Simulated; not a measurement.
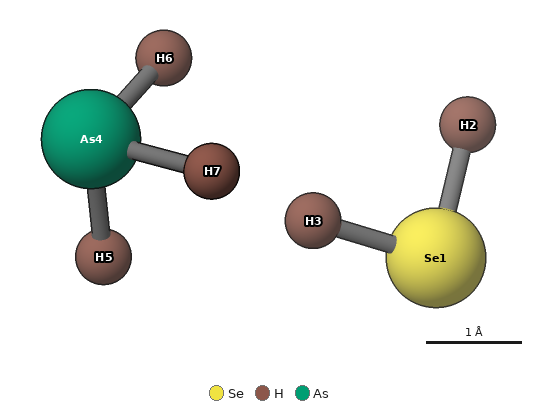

*The structure (ball-and-stick view, seen at a tilt; atoms are numbered from 1 in the order of the input).*

Bond lengths as drawn: As–H 1.52 Å and H–Se 1.47 Å.

## Single-point calculation of AsH$_{5}$Se

The run: single-point calculation of AsH$_{5}$Se, SMILES [SeH2].[AsH3]. Method and program: RKS r2SCAN-D4/def2-TZVPPD.

The geometry: rigid move from PBE0-D4/def2-TZVP.

**Input file**
```yaml
crystal:
  periodic: [false, false, false]
  atoms:
    - {symbol: Se, position_ang: [-0.495343, -0.134277, -2.462526]}
    - {symbol: H, position_ang: [0.958494, -0.226669, -2.632989]}
    - {symbol: H, position_ang: [-0.348229, -0.027343, -1.005655]}
    - {symbol: As, position_ang: [0.051499, 0.078088, 1.691552]}
    - {symbol: H, position_ang: [-0.979033, 0.910683, 0.941902]}
    - {symbol: H, position_ang: [1.150343, 0.455064, 0.707917]}
    - {symbol: H, position_ang: [-0.302812, -1.173817, 0.901506]}
basis:
  gaussian: {orbitals: "def2-TZVPPD.json"}
hamiltonian: {xc: r2scan, dispersion: d4}
```

Machine: 4 threads of Arm Neoverse V1, 23 GiB of memory available, shared host.

Command:
```bash
dft run in.yaml --threads 4 --pin off --events-out ev --progress --plain --max-ram 9574MiB
```

**The program's output**
```
Functional definition: r2SCAN
  name "r2SCAN"
  cite "Furness, Kaplan, Ning, Perdew & Sun, J. Phys. Chem. Lett. 11, 8208 (2020) doi:10.1021/acs.jpclett.0c02405"
  cite "Furness, Kaplan, Ning, Perdew & Sun, J. Phys. Chem. Lett. 11, 9248 (2020) doi:10.1021/acs.jpclett.0c03077"
  parent r2scan
  parameter k0 = 0.174
  parameter k1 = 0.065
  parameter a1 = 4.9479
  exchange = r2scan_x(k0 = k0, k1 = k1, a1 = a1)
  correlation = r2scan_c
1125 factors; their error is unknown
mean field evaluation 1: about -126270.6999 eV, gradient 1.7e1 eV
mean field evaluation 2: about -126271.0441 eV, gradient 1.2e1 eV
mean field evaluation 4: about -126271.3668 eV, gradient 6.1e-1 eV
mean field evaluation 8: about -126271.3475 eV, gradient 2.0e-1 eV
mean field evaluation 16: about -126271.3475 eV, gradient 5.3e-5 eV
mean field -126271.34750324 eV, -4640.3864309506 hartree, gradient 5.3e-5 eV, S^2 0.000000; 0 other end points of the search recorded, 0 dependent functions left out
reference -126271.34751932 eV, -4640.3864315417 hartree; 36, 36 occupied and 160, 160 virtual orbitals, 1125 factors
Total energy: -126271.37466581 eV, -4640.3874291568 hartree
```

**Key numbers**

| quantity | value |
| --- | --- |
| outcome | converged |
| total energy | −126271.3747 eV |
| mean-field energy | −126271.3475 eV |
| dispersion energy | −0.0271 eV |
| SCF solution under orbital rotations | stable |
| wall time | 3.8 s (CPU time 14 s) |
| peak memory | 0.43 GiB |
